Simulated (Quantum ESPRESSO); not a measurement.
# BaS: infrared lines

BaS (space group Fm3̄m, No. 225), a = 6.285 Å. Zone-centre modes computed with LDA in Quantum ESPRESSO (a plane-wave cutoff of 776 eV and 6 × 6 × 6 k-points), at the computed lattice constants. Each line is drawn with a width of 4 cm⁻¹, chosen for the plot; the lines are those of transverse modes, and the longitudinal ones of polar modes lie higher.

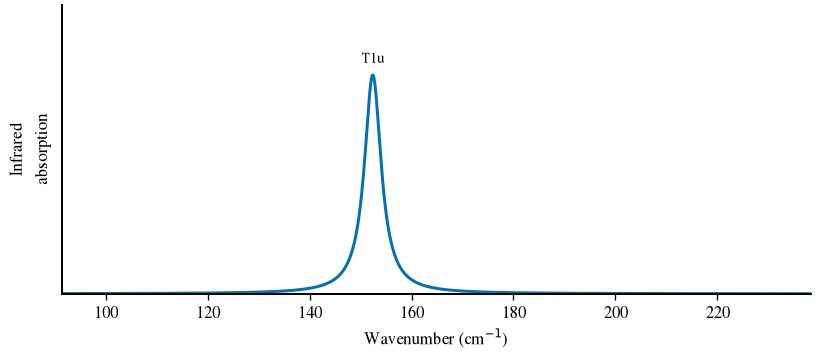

With two atoms in the primitive cell there are 3 optical modes. The two transverse ones lie at 152.4 cm⁻¹; the longitudinal one is lifted by its electric field.

Wall times in the study that this comes from, which may hold more runs than are used here (LDA, BaS, 2 atoms, k-mesh 6×6×6, cutoff 57 Ry), on shared hosts:

| program | run | hardware | wall time |
| --- | --- | --- | --- |
| Quantum ESPRESSO's pw.x | SCF | 2 MPI ranks of Intel Xeon Platinum 8488C (Sapphire Rapids) | 6.5 s |
| Quantum ESPRESSO's ph.x | phonons by linear response | 2 MPI ranks of Intel Xeon Platinum 8488C (Sapphire Rapids) | 4.3 min |
| Quantum ESPRESSO's dynmat.x | zone-centre modes, IR and Raman | 1 thread of Intel Xeon Platinum 8488C (Sapphire Rapids) | 0.73 s |

Each time is that of one step. Some steps read the files of earlier runs, which need not all be listed here.

[This study's Quantum ESPRESSO runs used a patched development version (8.0dev).]
